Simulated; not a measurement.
**Molecular dynamics of C2H9BSi (part 1 of 3)**

C2H9BSi, computed with RKS r2SCAN-d3bjatm/def2-SVP.

The geometry comes from this level: PBE0-D4/def2-TZVP. Figures and captions count atoms from 1; the log counts them from 0 in places.

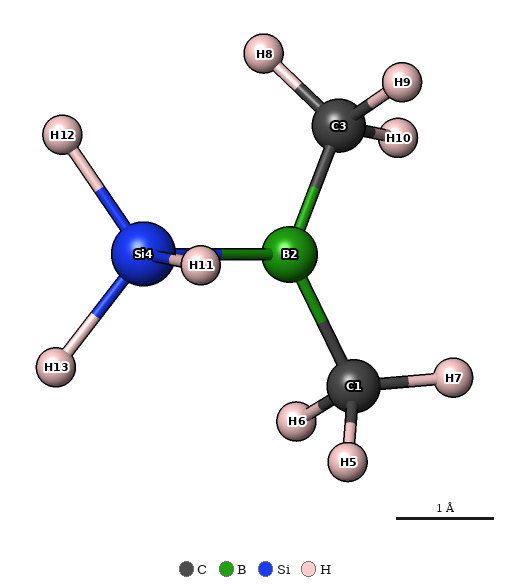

Fig. 1: The structure as given in the input (ball-and-stick view, seen at a tilt; atoms are numbered from 1 in the order of the input). Bond lengths as drawn: B–C 1.56 Å, B–Si 2.03 Å, C–H 1.09 to 1.10 Å and H–Si 1.49 to 1.50 Å.

**Input file**
```yaml
crystal:
  periodic: [false, false, false]
  atoms:
    - {symbol: C, position_ang: [-0.035808, 1.487728, -0.699495]}
    - {symbol: B, position_ang: [0.102518, 0.139125, 0.073887]}
    - {symbol: C, position_ang: [1.138506, -0.012517, 1.231010]}
    - {symbol: Si, position_ang: [-1.064572, -1.427090, -0.484932]}
    - {symbol: H, position_ang: [-0.401934, 1.413164, -1.725709]}
    - {symbol: H, position_ang: [-0.812861, 2.041289, -0.145804]}
    - {symbol: H, position_ang: [0.860915, 2.113625, -0.669491]}
    - {symbol: H, position_ang: [0.817462, -0.659545, 2.050771]}
    - {symbol: H, position_ang: [2.001837, -0.527855, 0.778255]}
    - {symbol: H, position_ang: [1.515829, 0.933358, 1.629805]}
    - {symbol: H, position_ang: [-0.475467, -2.041991, -1.713941]}
    - {symbol: H, position_ang: [-1.181592, -2.506347, 0.537412]}
    - {symbol: H, position_ang: [-2.444334, -0.987845, -0.846968]}
basis:
  gaussian: {orbitals: def2-SVP}
hamiltonian: {xc: {name: r2SCAN}, dispersion: d3bjatm}
md: {timestep: 2 fs, n_steps: 30, ensemble: nvt_langevin, temperature: 700, initial_velocities: maxwell_boltzmann, friction: 0.01, seed: 203}
```

Hardware: 4 threads of Arm Neoverse V2, 23 GiB of memory available, shared host.

Run as:
```bash
dft run in.yaml --threads 4 --pin off --events-out ev --progress --plain --max-ram 10444MiB
```

**The program's output**
```
Functional definition: r2SCAN
  name "r2SCAN"
  cite "Furness, Kaplan, Ning, Perdew & Sun, J. Phys. Chem. Lett. 11, 8208 (2020) doi:10.1021/acs.jpclett.0c02405"
  cite "Furness, Kaplan, Ning, Perdew & Sun, J. Phys. Chem. Lett. 11, 9248 (2020) doi:10.1021/acs.jpclett.0c03077"
  parent r2scan
  parameter k0 = 0.174
  parameter k1 = 0.065
  parameter a1 = 4.9479
  exchange = r2scan_x(k0 = k0, k1 = k1, a1 = a1)
  correlation = r2scan_c
1188 factors; their error is unknown
mean field evaluation 1: about -10757.8527 eV, gradient 6.1e1 eV
mean field evaluation 2: about -10752.0012 eV, gradient 7.4e1 eV
mean field evaluation 4: about -10767.2310 eV, gradient 2.7e0 eV
mean field evaluation 8: about -10767.2576 eV, gradient 2.2e-2 eV
mean field evaluation 16: about -10767.1969 eV, gradient 2.3e-5 eV
mean field -10767.19689117 eV, -395.6871874822 hartree, gradient 2.3e-5 eV, S^2 0.000000; 0 other end points of the search recorded, 0 dependent functions left out
the calculation of the forces begins
reference -10767.19690224 eV, -395.6871878890 hartree; 20, 20 occupied and 85, 85 virtual orbitals, 1188 factors
md step     0: t =     0.00 fs  T =   646.2 K  F+E_penalty+E_count = -10767.26898818 eV  E_kin = 1.085784 eV  (26 SCF iters)
these checks for a lower state are left out or cut short: starts, cluster_reference, orbital_swaps, neighbouring_geometries, increment
1188 factors; their error is unknown
mean field -10766.84282047 eV, -395.6741756240 hartree, gradient 1.9e-5 eV, S^2 0.000000; 0 other end points of the search recorded, 0 dependent functions left out
the calculation of the forces begins
reference -10766.84283153 eV, -395.6741760306 hartree; 20, 20 occupied and 85, 85 virtual orbitals, 1188 factors
md step     1: t =     2.00 fs  T =   480.7 K  F+E_penalty+E_count = -10766.91513158 eV  E_kin = 0.807730 eV  (27 SCF iters, 3 dispersion substeps)
[... from here on the SCF iterations and repeated set-up lines of each step are left out, up to the last step ...]
md step     2: t =     4.00 fs  T =   371.8 K  F+E_penalty+E_count = -10766.70201360 eV  E_kin = 0.624817 eV  (28 SCF iters, 3 dispersion substeps)
md step     3: t =     6.00 fs  T =   350.9 K  F+E_penalty+E_count = -10766.69223646 eV  E_kin = 0.589652 eV  (27 SCF iters, 3 dispersion substeps)
md step     4: t =     8.00 fs  T =   305.3 K  F+E_penalty+E_count = -10766.55697487 eV  E_kin = 0.513024 eV  (27 SCF iters, 3 dispersion substeps)
md step     5: t =    10.00 fs  T =   303.8 K  F+E_penalty+E_count = -10766.68064097 eV  E_kin = 0.510543 eV  (27 SCF iters, 3 dispersion substeps)
md step     6: t =    12.00 fs  T =   358.2 K  F+E_penalty+E_count = -10766.70990585 eV  E_kin = 0.601886 eV  (27 SCF iters, 3 dispersion substeps)
md step     7: t =    14.00 fs  T =   406.4 K  F+E_penalty+E_count = -10766.71719384 eV  E_kin = 0.682970 eV  (27 SCF iters, 3 dispersion substeps)
md step     8: t =    16.00 fs  T =   506.6 K  F+E_penalty+E_count = -10766.81020178 eV  E_kin = 0.851224 eV  (27 SCF iters, 3 dispersion substeps)
md step     9: t =    18.00 fs  T =   633.9 K  F+E_penalty+E_count = -10766.95520974 eV  E_kin = 1.065205 eV  (28 SCF iters, 3 dispersion substeps)
md step    10: t =    20.00 fs  T =   526.6 K  F+E_penalty+E_count = -10766.75061902 eV  E_kin = 0.884832 eV  (28 SCF iters, 3 dispersion substeps)
md step    11: t =    22.00 fs  T =   520.4 K  F+E_penalty+E_count = -10766.72654199 eV  E_kin = 0.874509 eV  (27 SCF iters, 3 dispersion substeps)
md step    12: t =    24.00 fs  T =   373.9 K  F+E_penalty+E_count = -10766.50627864 eV  E_kin = 0.628292 eV  (27 SCF iters, 3 dispersion substeps)
md step    13: t =    26.00 fs  T =   341.0 K  F+E_penalty+E_count = -10766.41083628 eV  E_kin = 0.573059 eV  (27 SCF iters, 3 dispersion substeps)
md step    14: t =    28.00 fs  T =   399.9 K  F+E_penalty+E_count = -10766.54758907 eV  E_kin = 0.672061 eV  (27 SCF iters, 3 dispersion substeps)
md step    15: t =    30.00 fs  T =   448.9 K  F+E_penalty+E_count = -10766.52012533 eV  E_kin = 0.754301 eV  (27 SCF iters, 3 dispersion substeps)
md step    16: t =    32.00 fs  T =   597.1 K  F+E_penalty+E_count = -10766.80480419 eV  E_kin = 1.003346 eV  (27 SCF iters, 3 dispersion substeps)
md step    17: t =    34.00 fs  T =   597.9 K  F+E_penalty+E_count = -10766.81285986 eV  E_kin = 1.004639 eV  (27 SCF iters, 3 dispersion substeps)
md step    18: t =    36.00 fs  T =   667.7 K  F+E_penalty+E_count = -10766.80871060 eV  E_kin = 1.122057 eV  (27 SCF iters, 3 dispersion substeps)
md step    19: t =    38.00 fs  T =   723.8 K  F+E_penalty+E_count = -10766.89834077 eV  E_kin = 1.216296 eV  (27 SCF iters, 3 dispersion substeps)
md step    20: t =    40.00 fs  T =   611.9 K  F+E_penalty+E_count = -10766.75404841 eV  E_kin = 1.028184 eV  (27 SCF iters, 3 dispersion substeps)
md step    21: t =    42.00 fs  T =   668.0 K  F+E_penalty+E_count = -10766.81698506 eV  E_kin = 1.122489 eV  (27 SCF iters, 3 dispersion substeps)
md step    22: t =    44.00 fs  T =   549.2 K  F+E_penalty+E_count = -10766.67492833 eV  E_kin = 0.922868 eV  (27 SCF iters, 3 dispersion substeps)
md step    23: t =    46.00 fs  T =   486.8 K  F+E_penalty+E_count = -10766.57113153 eV  E_kin = 0.817982 eV  (27 SCF iters, 3 dispersion substeps)
md step    24: t =    48.00 fs  T =   508.7 K  F+E_penalty+E_count = -10766.61535321 eV  E_kin = 0.854813 eV  (27 SCF iters, 3 dispersion substeps)
md step    25: t =    50.00 fs  T =   460.7 K  F+E_penalty+E_count = -10766.53405790 eV  E_kin = 0.774191 eV  (27 SCF iters, 3 dispersion substeps)
md step    26: t =    52.00 fs  T =   493.0 K  F+E_penalty+E_count = -10766.61074715 eV  E_kin = 0.828400 eV  (27 SCF iters, 3 dispersion substeps)
md step    27: t =    54.00 fs  T =   550.0 K  F+E_penalty+E_count = -10766.67827461 eV  E_kin = 0.924206 eV  (27 SCF iters, 3 dispersion substeps)
md step    28: t =    56.00 fs  T =   580.4 K  F+E_penalty+E_count = -10766.71387408 eV  E_kin = 0.975284 eV  (27 SCF iters, 3 dispersion substeps)
md step    29: t =    58.00 fs  T =   600.7 K  F+E_penalty+E_count = -10766.82484901 eV  E_kin = 1.009439 eV  (27 SCF iters, 3 dispersion substeps)
these checks for a lower state are left out or cut short: starts, cluster_reference, orbital_swaps, neighbouring_geometries, increment
1188 factors; their error is unknown
mean field -10766.74191819 eV, -395.6704675336 hartree, gradient 2.4e-5 eV, S^2 0.000000; 0 other end points of the search recorded, 0 dependent functions left out
the calculation of the forces begins
reference -10766.74192916 eV, -395.6704679369 hartree; 20, 20 occupied and 85, 85 virtual orbitals, 1188 factors
1188 factors; their error is unknown
mean field evaluation 256: about -10766.7419 eV, gradient 1.6e-1 eV
mean field -10766.74191819 eV, -395.6704675336 hartree, gradient 2.4e-5 eV, S^2 0.000000; 1 other end points of the search recorded, 0 dependent functions left out
the calculation of the forces begins
reference -10766.74192916 eV, -395.6704679369 hartree; 20, 20 occupied and 85, 85 virtual orbitals, 1188 factors
md step    30: t =    60.00 fs  T =   562.4 K  F+E_penalty+E_count = -10766.81504131 eV  E_kin = 0.945068 eV  (27 SCF iters, 3 dispersion substeps)
```

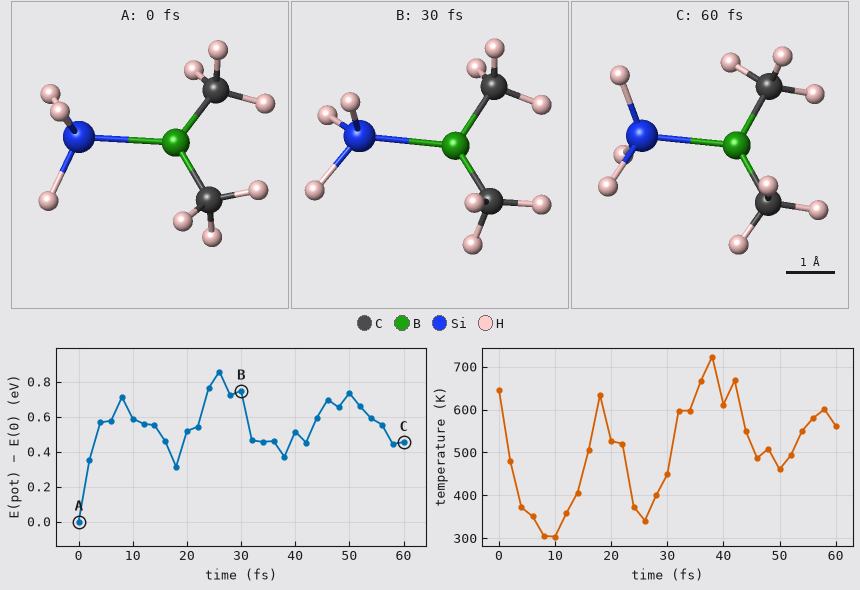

Fig. 2: Frames of the molecular dynamics (ball-and-stick, seen at a tilt) above the curves, on which the letters mark them. The trajectory kept here has 31 frames over 60 fs. The temperature starts at 646 K, ranges from 304 to 724 K and averages 569 K over the second half. The potential energy ends 0.454 eV above its first value. After an unweighted best fit of the last frame on the first, the root-mean-square displacement is 0.66 Å, and H12 has moved furthest (1.20 Å).

```
Total energy: -10766.81505228 eV, -395.6731551619 hartree
Atom 0 at     0.259453     1.482590    -0.943234 Å, force    -0.037208    -0.391628     1.131015 eV/Å
Atom 1 at     0.021841     0.273400     0.010910 Å, force     0.502686    -0.091325     0.222931 eV/Å
Atom 2 at     0.737446    -0.080210     1.370660 Å, force    -1.796075    -0.127841    -0.061102 eV/Å
Atom 3 at    -1.206287    -1.190097    -0.548827 Å, force    -0.267250     0.576431    -1.504877 eV/Å
Atom 4 at     0.979475     1.073989    -1.645337 Å, force     0.206938    -0.338845    -0.895269 eV/Å
Atom 5 at    -0.672864     1.738583    -1.440216 Å, force    -0.093740     0.348231    -0.532494 eV/Å
Atom 6 at     0.778786     2.326115    -0.507477 Å, force     0.010146     0.742454     0.321119 eV/Å
Atom 7 at     0.112047    -0.890371     1.868091 Å, force     1.106290     0.850722     0.091470 eV/Å
Atom 8 at     1.682860    -0.474453     1.057938 Å, force     1.079339    -0.969358    -0.400076 eV/Å
Atom 9 at     1.044008     0.741663     2.014867 Å, force    -0.292638     0.374439     0.502893 eV/Å
Atom 10 at    -0.569442    -2.517019    -0.622428 Å, force    -0.025928    -0.519038     0.456491 eV/Å
Atom 11 at    -2.389635    -0.959874     0.276992 Å, force    -0.536564    -0.445946     0.807320 eV/Å
Atom 12 at    -1.819415    -0.995621    -1.907271 Å, force     0.144005    -0.008297    -0.139421 eV/Å
Dipole moment:     0.270915     0.145305     0.105784 e Å
```

**Trajectory as extended XYZ (Å, eV, eV/Å), 31 frames, from step=0 to step=30**
```
13
Properties=species:S:1:pos:R:3:forces:R:3 step=0 time_fs=0.0 energy=-10767.26899 temperature=646.2
C    -0.0358    1.4877   -0.6995    0.0456  -0.1485   0.0112
B     0.1025    0.1391    0.0739   -0.0355  -0.0563  -0.0048
C     1.1385   -0.0125    1.2310   -0.1387   0.0360  -0.0633
Si   -1.0646   -1.4271   -0.4849    0.0404   0.0641   0.0549
H    -0.4019    1.4132   -1.7257   -0.1224  -0.0062  -0.2919
H    -0.8129    2.0413   -0.1458   -0.1779   0.1202   0.1371
H     0.8609    2.1136   -0.6695    0.2442   0.1857   0.0213
H     0.8175   -0.6595    2.0508   -0.0719  -0.1952   0.2280
H     2.0018   -0.5279    0.7783    0.1970  -0.1211  -0.1154
H     1.5158    0.9334    1.6298    0.1220   0.2644   0.1048
H    -0.4755   -2.0420   -1.7139    0.0445  -0.0615  -0.1184
H    -1.1816   -2.5063    0.5374   -0.0159  -0.1118   0.0837
H    -2.4443   -0.9878   -0.8470   -0.1313   0.0303  -0.0472
13
Properties=species:S:1:pos:R:3:forces:R:3 step=1 time_fs=2.0 energy=-10766.91513 temperature=480.7
C    -0.0295    1.4790   -0.7088    0.3594   0.9150   0.8347
B     0.1174    0.1390    0.0776   -0.6199  -0.1265  -0.1732
C     1.1192   -0.0037    1.2468    2.0341   0.1439  -2.9274
Si   -1.0761   -1.4248   -0.4837    0.8275   0.3636  -1.4353
H    -0.3598    1.3831   -1.7510    0.0130   0.2425  -0.0757
H    -0.8095    2.0776   -0.1397    0.3033  -0.5677  -0.4659
H     0.8850    2.1253   -0.5792   -0.4970  -0.3973  -0.4754
H     0.8141   -0.5949    2.0354   -0.7375  -1.7894   2.0534
H     1.9916   -0.6100    0.6844   -1.4011   1.1850   1.1660
H     1.5065    0.9375    1.6273    0.4654   0.4067   0.0417
H    -0.4046   -2.1355   -1.7072   -0.4594   0.5613   0.5419
H    -1.1119   -2.5045    0.4753   -0.3679  -0.6873   0.8114
H    -2.4305   -0.9212   -0.9154    0.0801  -0.2499   0.1039
13
Properties=species:S:1:pos:R:3:forces:R:3 step=2 time_fs=4.0 energy=-10766.70201 temperature=371.8
C    -0.0196    1.4730   -0.7167    0.6599   1.3668   0.8832
B     0.1305    0.1402    0.0795   -1.1949  -0.2106  -0.2979
C     1.1035    0.0041    1.2560    1.6570  -0.8557  -1.1985
Si   -1.0871   -1.4230   -0.4850    1.3300   0.4033  -1.7574
H    -0.3203    1.3678   -1.7826    0.1926   0.4058   0.4101
H    -0.7908    2.0998   -0.1516    0.2659  -0.8180  -0.6257
H     0.8970    2.1349   -0.5113   -0.7930  -0.7134  -0.8838
H     0.7809   -0.6047    2.0933   -0.0453  -0.5095   0.3118
H     1.9321   -0.6476    0.6391   -1.3289   1.4028   1.4981
H     1.5170    0.9565    1.6265    0.3611  -0.1339  -0.1419
H    -0.3437   -2.1933   -1.6711   -0.7145   0.8626   0.6002
H    -1.0467   -2.5273    0.4405   -0.6115  -0.6942   0.9687
H    -2.4160   -0.8635   -0.9724    0.2215  -0.5060   0.2329
```

Cost: the run behind this (13 atoms in its input) took 41 s of wall time on 4 threads of Arm Neoverse V2. The machine was shared, so the time is rough. The program was a development build.
